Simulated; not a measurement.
# Ag: energy and stress against strain, part 2 of 2

This session takes Ag and sets out to strain the cell along the Voigt pattern (1, 1, 0, 0, 0, 0).

DFT PBE, scalar-relativistic, plane waves, PAW. Earlier steps stand in the parts before.

**9. Point ε = -0.1125**

Input file input.yaml:

```yaml
crystal:
  lattice:
    - [0.0, 1.81325125, 2.0431]
    - [1.81325125, 0.0, 2.0431]
    - [1.81325125, 1.81325125, 0.0]
  atoms:
    - { symbol: Ag, position: [0.0, 0.0, 0.0] }
basis:
  ecutwfc: 420
kpoints:
  mp_grid: { grid: [20, 20, 20] }
hamiltonian:
  xc: pbe
scf:
  occupations: { method: gaussian, width: 0.15 }
output:
  forces: true
  stress: true
  eigenvalues: true
```

Command:

```sh
dft run input.yaml --threads 1 --pin off --max-ram 2560MiB --backend cpu --events-out ev --progress --plain --runs-dir out
```

What it wrote:

```text
Warning: RAYON_NUM_THREADS=1 ignored (pool sized by the plan → 1); use --threads N
Engine: dft, x86_64-unknown-linux-gnu
Pseudopotentials: kind: paw
Pseudopotential: Ag, paw, valence charge 19, recommended cutoff 420 eV (normal), Ag.paw
Functional definition: PBE
  parameter kappa = 0.804
  parameter beta = 0.06672455060314922
  exchange = pbe_x(kappa = kappa, mu = beta*pi^2/3)
  correlation = pbe_c(beta = beta)
Crystal: 1 atoms, lattice volume = 13.435 Å³
Basis set: ecut = 420 eV, 275 PW (Γ), exchange–correlation on 40×40×36 points (8 copies of the dense FFT grid, shifted against one another)
Bands: 14, of which v1, the nominal top of the filled ones, is band 10 counted from 1 (9 counted from 0)
Symmetry: 16 space group operations
Space group: I4/mmm (ITA 139), of the structure as read, at distance tolerance 2.4e-5 Å
k-points: 641 of 8000
Non-local potential: Ag, projectors of the file, l = 0: 3, l = 1: 2, l = 2: 2, l = 3: 1
PAW form: soft (Blöchl's): semilocal exchange-correlation on the pseudo side does not see the compensation charge
PAW one-centre angular grid: Ag, 590 points (default); XC on 64 Gauss nodes
Initial density: superposition of atomic densities (neutral atoms: chi_scale 0, normalization atom), corrected by the library's trained network
Initial wavefunctions: pseudopotential atomic-orbital guess
Functional: x = pbe(κ = 0.804, μ = 0.2195149727645171), c = pbe(β = 0.06672455060314922)
SCF iter   1: F=—  HF=-7589.924055 eV  |F-HF|=—  |Δ(HF+E_count)|=         —  Δρ=1.27e-3  dr2=3.13e-5  ethr=1.77e-3  ⟨swp⟩=4.7  Hψ=43627  notcnv=0
preconditioner: auto → none  [metal: Δε(μ)=0.051 eV  Ē_g=18.915 eV  σ=0.150 eV  W_gap=0.19  n_scr=0 (ndim 8)  ℏωp=33.6 eV  f_vac=0.000  D(μ)=0.19/eV (n_scr^D=0)]
SCF iter   2: F=—  HF=-7589.923877 eV  |F-HF|=—  |Δ(HF+E_count)|=   1.78e-4  Δρ=8.94e-4  dr2=5.37e-5  ethr=1.65e-7  ⟨swp⟩=2.3  Hψ=19638  notcnv=0
SCF iter   3: F=—  HF=-7589.923873 eV  |F-HF|=—  |Δ(HF+E_count)|=   4.65e-6  Δρ=4.15e-4  dr2=5.26e-6  ethr=1.65e-7  ⟨swp⟩=2.5  Hψ=14037  notcnv=0
SCF iter   4: F=—  HF=-7589.923882 eV  |F-HF|=—  |Δ(HF+E_count)|=   9.00e-6  Δρ=2.84e-4  dr2=8.61e-6  ethr=2.77e-8  ⟨swp⟩=2.0  Hψ=11915  notcnv=0
SCF iter   5: F=—  HF=-7589.923879 eV  |F-HF|=—  |Δ(HF+E_count)|=   2.55e-6  Δρ=3.90e-5  dr2=1.77e-7  ethr=2.77e-8  ⟨swp⟩=2.2  Hψ=12743  notcnv=0
SCF iter   6: F=-7589.923879 eV  HF=-7589.923879 eV  |F-HF|=6.48e-9  |Δ(HF+E_count)|=   4.70e-8  Δρ=8.11e-6  dr2=8.10e-9  ethr=5.26e-10  ⟨swp⟩=4.8  Hψ=28595  notcnv=0
SCF 1 converged in 6 iterations: F = -7589.923879 eV  dr2 = 8.10e-9
SCF converged after 6 iterations
Free energy (F): -7589.923879 eV
Harris-Foulkes:  -7589.923879 eV  (|F-HF|=6.48e-9)
Internal energy: -7589.921756 eV  (E = F + TS)
E sigma→0 (E₀):  -7589.922817 eV
Entropy (-TS):   -0.002123 eV (-2.123 meV/atom)
Fermi energy:    23.675760 eV
--- Per-component energies (eV) ---
  E_band       = -132.578521
  E_kinetic    = 532.754603
  E_local      = -1817.174172  (includes V_loc(G=0)·N_el)
  E_nonlocal   = 79.268112
  E_hartree    = 860.907091
  E_xc         = -187.479035
  E_vxc        = -238.527441  (∫ρ·V_xc dr)
  E_paw        = -3901.629567  (= ΣΔE_a)
  E_vpaw       = -410.708806  (= ΣTr[D̂ρ^β])
  E_aug_tail   = 0.000299  (compensation charges beyond the density's cutoff)
  E_ewald      = -3156.569087
  E_smearing   = -0.002123  (= −TS)
  E_closure    = 0.000000  (closes the sum)
  Σ components = -7589.923879   (vs F -7589.923879, Δ=0.00e0)
--- Forces (eV/Å), atoms counted from 1 ---
  atom   1  Ag     0.00000000    -0.00000000    -0.00000000
  max |Σ_I F_I| component: 1.97e-31 eV/Å
--- Stress (GPa, compression-positive) ---
       64.601728       0.000000       0.000000
        0.000000      64.601728      -0.000000
        0.000000      -0.000000      49.150811
  P = ⅓ Tr σ = 59.4514 GPa (594.514 kbar)
--- Band table (eV; the first three rows and the last of 641) ---
  k-point 0: bands = ["-69.1824", "-32.4660", "-32.4400", "-32.4400", "13.8282", "16.9525", "18.1225", "18.1225", "18.5701", "19.8253", "39.8676", "42.7147", "45.5554", "45.5554"]
  k-point 1: bands = ["-69.1810", "-32.4699", "-32.4490", "-32.4406", "13.9252", "16.9783", "18.0952", "18.1527", "18.5718", "19.7979", "39.9503", "42.6617", "45.0175", "45.6587"]
  k-point 2: bands = ["-69.1769", "-32.4905", "-32.4657", "-32.4422", "14.2060", "17.0478", "18.0130", "18.2368", "18.6005", "19.7240", "40.1270", "42.1722", "44.3626", "45.9507"]
  k-point 640: bands = ["-69.1300", "-32.8094", "-32.5386", "-32.5386", "15.2154", "15.3935", "20.5129", "20.7045", "20.7045", "23.4030", "30.2302", "37.0418", "37.0418", "45.2212"]
```

Wall time 6.1 s (1 thread of Intel Xeon Platinum 8259CL at 2.50GHz (Skylake/Cascade Lake), shared host); peak memory 0.45 GiB.

**10. ε = 0.0750**

input.yaml, as its differences from that of step 9:

```diff
@@ -2,5 +2,5 @@
   lattice:
-    - [0.0, 1.81325125, 2.0431]
-    - [1.81325125, 0.0, 2.0431]
-    - [1.81325125, 1.81325125, 0.0]
+    - [0.0, 2.1963325, 2.0431]
+    - [2.1963325, 0.0, 2.0431]
+    - [2.1963325, 2.1963325, 0.0]
   atoms:
```

Command:

```sh
dft run input.yaml --threads 1 --pin off --max-ram 2560MiB --backend cpu --events-out ev --progress --plain --runs-dir out
```

What it wrote:

```text
Warning: RAYON_NUM_THREADS=1 ignored (pool sized by the plan → 1); use --threads N
[... 8 set-up lines as earlier in the session ...]
Crystal: 1 atoms, lattice volume = 19.711 Å³
Basis set: ecut = 420 eV, 371 PW (Γ), exchange–correlation on 48×48×48 points (8 copies of the dense FFT grid, shifted against one another)
Bands: 14, of which v1, the nominal top of the filled ones, is band 10 counted from 1 (9 counted from 0)
[... 1 set-up line as earlier in the session ...]
Space group: I4/mmm (ITA 139), of the structure as read, at distance tolerance 2.7e-5 Å
k-points: 641 of 8000
[... 6 set-up lines as earlier in the session ...]
SCF iter   1: F=—  HF=-7590.507617 eV  |F-HF|=—  |Δ(HF+E_count)|=         —  Δρ=9.23e-4  dr2=8.08e-5  ethr=1.77e-3  ⟨swp⟩=4.7  Hψ=43432  notcnv=0
preconditioner: auto → none  [metal: Δε(μ)=0.028 eV  Ē_g=14.883 eV  σ=0.150 eV  W_gap=0.10  n_scr=8 (ndim 8)  ℏωp=27.7 eV  f_vac=0.000  D(μ)=0.27/eV (n_scr^D=0)  sad-step TF]
SCF iter   2: F=—  HF=-7590.507796 eV  |F-HF|=—  |Δ(HF+E_count)|=   1.78e-4  Δρ=4.01e-4  dr2=8.32e-6  ethr=4.25e-7  ⟨swp⟩=2.6  Hψ=19566  notcnv=0
SCF iter   3: F=—  HF=-7590.507819 eV  |F-HF|=—  |Δ(HF+E_count)|=   2.33e-5  Δρ=1.28e-4  dr2=9.69e-7  ethr=4.38e-8  ⟨swp⟩=2.0  Hψ=11888  notcnv=0
iter 4 did not close the SCF: its close was put off for the readings that it lacked (scf_convergence_deferred on its scf_iter line)
SCF iter   4: F=-7590.507822 eV  HF=-7590.507822 eV  |F-HF|=1.51e-8  |Δ(HF+E_count)|=   2.87e-6  Δρ=1.59e-5  dr2=3.69e-8  ethr=5.10e-9  ⟨swp⟩=2.0  Hψ=12277  notcnv=0
iter 5 did not close the SCF: its close was put off for the readings that it lacked (scf_convergence_deferred on its scf_iter line)
SCF iter   5: F=-7590.507822 eV  HF=-7590.507822 eV  |F-HF|=1.47e-10  |Δ(HF+E_count)|=   2.80e-9  Δρ=1.84e-6  dr2=3.88e-10  ethr=1.94e-10  ⟨swp⟩=2.7  Hψ=14744  notcnv=0
SCF iter   6: F=-7590.507822 eV  HF=-7590.507822 eV  |F-HF|=9.09e-13  |Δ(HF+E_count)|=  2.98e-10  Δρ=1.49e-7  dr2=2.95e-12  ethr=2.04e-12  ⟨swp⟩=1.9  Hψ=27061  notcnv=0
SCF 1 converged in 6 iterations: F = -7590.507822 eV  dr2 = 2.95e-12
SCF converged after 6 iterations
Free energy (F): -7590.507822 eV
Harris-Foulkes:  -7590.507822 eV  (|F-HF|=9.09e-13)
Internal energy: -7590.504729 eV  (E = F + TS)
E sigma→0 (E₀):  -7590.506275 eV
Entropy (-TS):   -0.003093 eV (-3.093 meV/atom)
Fermi energy:    14.336667 eV
--- Per-component energies (eV) ---
  E_band       = -284.882654
  E_kinetic    = 526.005921
  E_local      = -2417.822422  (includes V_loc(G=0)·N_el)
  E_nonlocal   = 80.455449
  E_hartree    = 1086.138053
  E_xc         = -184.002504
  E_vxc        = -233.689110  (∫ρ·V_xc dr)
  E_paw        = -3902.362828  (= ΣΔE_a)
  E_vpaw       = -412.109017  (= ΣTr[D̂ρ^β])
  E_aug_tail   = 0.000311  (compensation charges beyond the density's cutoff)
  E_ewald      = -2778.916709
  E_smearing   = -0.003093  (= −TS)
  E_closure    = -0.000000  (closes the sum)
  Σ components = -7590.507822   (vs F -7590.507822, Δ=0.00e0)
--- Forces (eV/Å), atoms counted from 1 ---
  atom   1  Ag     0.00000000     0.00000000     0.00000000
  max |Σ_I F_I| component: 1.23e-32 eV/Å
--- Stress (GPa, compression-positive) ---
       -7.150598       0.000000       0.000000
        0.000000      -7.150598       0.000000
        0.000000       0.000000      -5.875675
  P = ⅓ Tr σ = -6.7256 GPa (-67.256 kbar)
--- Band table (eV; the first three rows and the last of 641) ---
  k-point 0: bands = ["-77.3076", "-40.7383", "-40.7383", "-40.7375", "7.5336", "9.8932", "9.8932", "10.2289", "10.6090", "10.9538", "29.9218", "32.4197", "32.4197", "33.0145"]
  k-point 1: bands = ["-77.3074", "-40.7403", "-40.7388", "-40.7380", "7.6038", "9.8930", "9.9107", "10.2319", "10.6067", "10.9443", "29.8964", "31.8873", "32.4188", "32.8567"]
  k-point 2: bands = ["-77.3068", "-40.7468", "-40.7402", "-40.7386", "7.8085", "9.8904", "9.9556", "10.2470", "10.6071", "10.9204", "29.4938", "30.8674", "32.4036", "32.7903"]
  k-point 640: bands = ["-77.2947", "-40.8281", "-40.7830", "-40.7830", "8.7449", "8.8372", "11.3896", "11.5923", "11.5923", "16.8195", "21.1116", "23.4576", "23.4576", "28.9226"]
```

Run time: 7.9 s. Hardware: 1 thread of Intel Xeon Platinum 8259CL at 2.50GHz (Skylake/Cascade Lake), shared host; peak memory 0.49 GiB.

**11. At ε = -0.0375**

input.yaml, as its differences from that of step 10:

```diff
@@ -2,5 +2,5 @@
   lattice:
-    - [0.0, 2.1963325, 2.0431]
-    - [2.1963325, 0.0, 2.0431]
-    - [2.1963325, 2.1963325, 0.0]
+    - [0.0, 1.96648375, 2.0431]
+    - [1.96648375, 0.0, 2.0431]
+    - [1.96648375, 1.96648375, 0.0]
   atoms:
```

Command:

```sh
dft run input.yaml --threads 1 --pin off --max-ram 2560MiB --backend cpu --events-out ev --progress --plain --runs-dir out
```

What it wrote:

```text
[... 29 lines left out ...]
SCF 1 converged in 6 iterations: F = -7590.466854 eV  dr2 = 1.89e-11
SCF converged after 6 iterations
Free energy (F): -7590.466854 eV
Harris-Foulkes:  -7590.466854 eV  (|F-HF|=1.27e-11)
Internal energy: -7590.464301 eV  (E = F + TS)
E sigma→0 (E₀):  -7590.465578 eV
Entropy (-TS):   -0.002553 eV (-2.553 meV/atom)
Fermi energy:    19.201339 eV
--- Per-component energies (eV) ---
  E_band       = -204.180991
  E_kinetic    = 528.827690
  E_local      = -2074.342023  (includes V_loc(G=0)·N_el)
  E_nonlocal   = 79.607242
  E_hartree    = 954.434130
  E_xc         = -185.770638
  E_vxc        = -236.156739  (∫ρ·V_xc dr)
  E_paw        = -3901.716255  (= ΣΔE_a)
  E_vpaw       = -410.985468  (= ΣTr[D̂ρ^β])
  E_aug_tail   = 0.000303  (compensation charges beyond the density's cutoff)
  E_ewald      = -2991.504750
  E_smearing   = -0.002553  (= −TS)
  E_closure    = 0.000000  (closes the sum)
  Σ components = -7590.466854   (vs F -7590.466854, Δ=0.00e0)
--- Forces (eV/Å), atoms counted from 1 ---
  atom   1  Ag     0.00000000     0.00000000     0.00000000
  max |Σ_I F_I| component: 0.00e0 eV/Å
--- Stress (GPa, compression-positive) ---
       16.579112       0.000000       0.000000
        0.000000      16.579112       0.000000
        0.000000       0.000000      14.299342
  P = ⅓ Tr σ = 15.8192 GPa (158.192 kbar)
--- Band table (eV; the first three rows and the last of 641) ---
  k-point 0: bands = ["-73.0063", "-36.3708", "-36.3676", "-36.3676", "10.8093", "13.9062", "14.1842", "14.1842", "15.1242", "15.4170", "35.1977", "38.7606", "39.4106", "39.4106"]
  k-point 1: bands = ["-73.0057", "-36.3746", "-36.3703", "-36.3683", "10.8932", "13.9176", "14.1760", "14.2088", "15.1173", "15.4037", "35.2405", "38.4181", "39.1403", "39.4662"]
  k-point 2: bands = ["-73.0039", "-36.3900", "-36.3736", "-36.3701", "11.1372", "13.9314", "14.1731", "14.2759", "15.1061", "15.3709", "35.2494", "37.1677", "39.2062", "39.6202"]
  k-point 640: bands = ["-72.9761", "-36.5741", "-36.4415", "-36.4415", "12.2008", "12.3664", "16.1649", "16.4097", "16.4097", "20.2400", "25.8831", "30.6829", "30.6829", "37.6323"]
```

Run time: 7 s. Hardware: 1 thread of Intel Xeon Platinum 8259CL at 2.50GHz (Skylake/Cascade Lake), shared host; peak memory 0.46 GiB.

**12. ε = 0.1312**

input.yaml, as its differences from that of step 11:

```diff
@@ -2,5 +2,5 @@
   lattice:
-    - [0.0, 1.96648375, 2.0431]
-    - [1.96648375, 0.0, 2.0431]
-    - [1.96648375, 1.96648375, 0.0]
+    - [0.0, 2.31115472, 2.0431]
+    - [2.31115472, 0.0, 2.0431]
+    - [2.31115472, 2.31115472, 0.0]
   atoms:
```

Command:

```sh
dft run input.yaml --threads 1 --pin off --max-ram 2560MiB --backend cpu --events-out ev --progress --plain --runs-dir out
```

What it wrote:

```text
[... 30 lines left out ...]
SCF 1 converged in 6 iterations: F = -7590.389127 eV  dr2 = 9.83e-12
SCF converged after 6 iterations
Free energy (F): -7590.389127 eV
Harris-Foulkes:  -7590.389127 eV  (|F-HF|=9.09e-13)
Internal energy: -7590.385740 eV  (E = F + TS)
E sigma→0 (E₀):  -7590.387434 eV
Entropy (-TS):   -0.003387 eV (-3.387 meV/atom)
Fermi energy:    12.469861 eV
--- Per-component energies (eV) ---
  E_band       = -316.392019
  E_kinetic    = 525.402834
  E_local      = -2571.998525  (includes V_loc(G=0)·N_el)
  E_nonlocal   = 80.889014
  E_hartree    = 1147.452250
  E_xc         = -183.382738
  E_vxc        = -232.818367  (∫ρ·V_xc dr)
  E_paw        = -3902.761810  (= ΣΔE_a)
  E_vpaw       = -412.771990  (= ΣTr[D̂ρ^β])
  E_aug_tail   = 0.000310  (compensation charges beyond the density's cutoff)
  E_ewald      = -2685.987074
  E_smearing   = -0.003387  (= −TS)
  E_closure    = -0.000000  (closes the sum)
  Σ components = -7590.389127   (vs F -7590.389127, Δ=0.00e0)
--- Forces (eV/Å), atoms counted from 1 ---
  atom   1  Ag     0.00000000     0.00000000    -0.00000000
  max |Σ_I F_I| component: 2.47e-32 eV/Å
--- Stress (GPa, compression-positive) ---
      -10.323785       0.000000       0.000000
        0.000000     -10.323785       0.000000
        0.000000       0.000000      -9.444742
  P = ⅓ Tr σ = -10.0308 GPa (-100.308 kbar)
--- Band table (eV; the first three rows and the last of 641) ---
  k-point 0: bands = ["-78.9800", "-42.4310", "-42.4297", "-42.4297", "6.2898", "8.2572", "8.2572", "8.7145", "8.7818", "9.2451", "27.8537", "29.6846", "29.6846", "30.3204"]
  k-point 1: bands = ["-78.9799", "-42.4320", "-42.4302", "-42.4301", "6.3549", "8.2593", "8.2716", "8.7143", "8.7825", "9.2365", "27.7833", "29.1863", "29.6568", "30.1255"]
  k-point 2: bands = ["-78.9795", "-42.4362", "-42.4312", "-42.4306", "6.5446", "8.2663", "8.3067", "8.7174", "8.7926", "9.2138", "27.0764", "28.4334", "29.5616", "30.0118"]
  k-point 640: bands = ["-78.9716", "-42.4909", "-42.4636", "-42.4636", "7.3669", "7.4272", "9.5562", "9.7173", "9.7173", "15.5281", "19.2587", "20.6370", "20.6370", "25.3922"]
```

Wall time 8.3 s (1 thread of Intel Xeon Platinum 8259CL at 2.50GHz (Skylake/Cascade Lake), shared host); peak memory 0.47 GiB.

**13. Results of the scan**

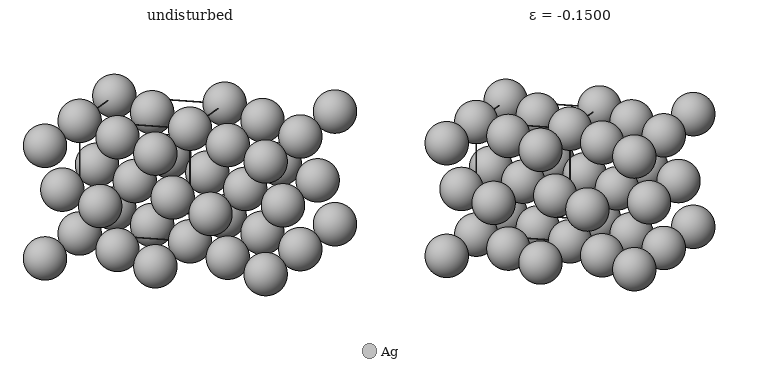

The undisturbed cell and the costliest point of the scan, at one scale, with neighbouring cells.

Collected from the runs (energy zero: the undisturbed cell):

| ε | ΔE (meV/atom) | stress on the pattern (GPa) | pressure (GPa) |
| --- | --- | --- | --- |
| -0.1500 | 1220.5 | -223.72 | 100.2 |
| -0.1125 | 622.5 | -129.20 | 59.5 |
| -0.0750 | 269.4 | -70.75 | 33.0 |
| -0.0375 | 79.5 | -33.16 | 15.8 |
| 0.0000 | 0.0 | -9.35 | 4.7 |
| 0.0375 | -5.2 | 5.52 | -2.4 |
| 0.0750 | 38.5 | 14.30 | -6.7 |
| 0.1125 | 112.7 | 19.15 | -9.2 |
| 0.1312 | 157.2 | 20.65 | -10.0 |
| 0.1500 | 205.7 | 21.74 | -10.6 |

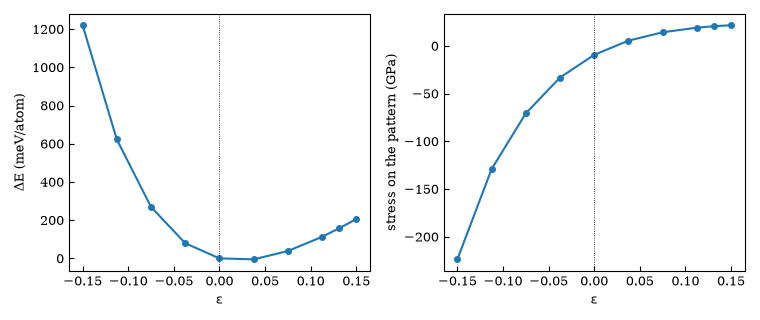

ΔE and stress on the pattern along the scan.

**14. Outcome**

This closing draws on all 2 parts.

```
                                  quantity    value
slope of the stress at ε = 0, over ±0.0375  516 GPa
```

What this shows: From the stress slope, C11 + C22 + 2 C12 is about 516 GPa with the ions clamped. The step is wide, so higher orders mix in. The reference stands under 4.7 GPa, so this is no zero-stress constant. The undisturbed cell is not the lowest point: the energy is 5.2 meV/atom lower at ε = 0.0375; the cell was taken as given and not relaxed at this level. Compression costs more than tension: 1220.5 against 205.7 meV/atom at the ends.
